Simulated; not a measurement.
# Zone-centre vibrations of SiO₂

SiO₂ in the trigonal space group P3₂21, with a = 4.867 Å and c = 5.366 Å. Zone-centre modes computed with LDA by linear response, at the computed lattice constants. Each line is drawn with a width of 12 cm⁻¹, chosen for the plot; the lines are those of transverse modes, and the longitudinal ones of polar modes lie higher.

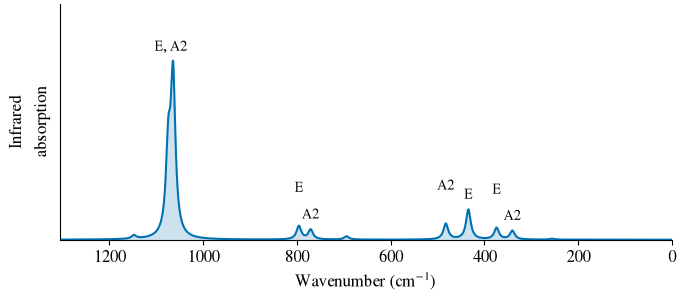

## Read from the plot

1. At which wavenumber is the strongest infrared line?
2. How many lines does the infrared spectrum show, counting those above 3 % of the strongest?

## Answers

1. 1064.2 cm⁻¹.
2. Eight, although there are 24 optical modes at the zone centre.

| frequency (cm⁻¹) | modes | symmetry | infrared (strongest = 100) |
| --- | --- | --- | --- |
| 128.2 | 2 | E | 0 |
| 224.5 | 1 | A1 | 0 |
| 255.3 | 2 | E | 0.6 |
| 336.5 | 1 | A1 | 0 |
| 340.2 | 1 | A2 | 5.6 |
| 373.9 | 2 | E | 7.4 |
| 434.1 | 2 | E | 19 |
| 457.1 | 1 | A1 | 0 |
| 482.2 | 1 | A2 | 10 |
| 694.0 | 2 | E | 2.1 |
| 770.7 | 1 | A2 | 6.2 |
| 795.8 | 2 | E | 8.5 |
| 1064.2 | 2 | E | 100 |
| 1074.4 | 1 | A2 | 52 |
| 1080.0 | 1 | A1 | 0 |
| 1147.7 | 2 | E | 2.2 |

The run (DFPT phonons, LDA, SiO2, 9 atoms, k-mesh 6×6×4, cutoff 420 eV) took 4.6 min on 4 threads of Intel Xeon at 2.50GHz (Skylake/Cascade Lake), shared host.
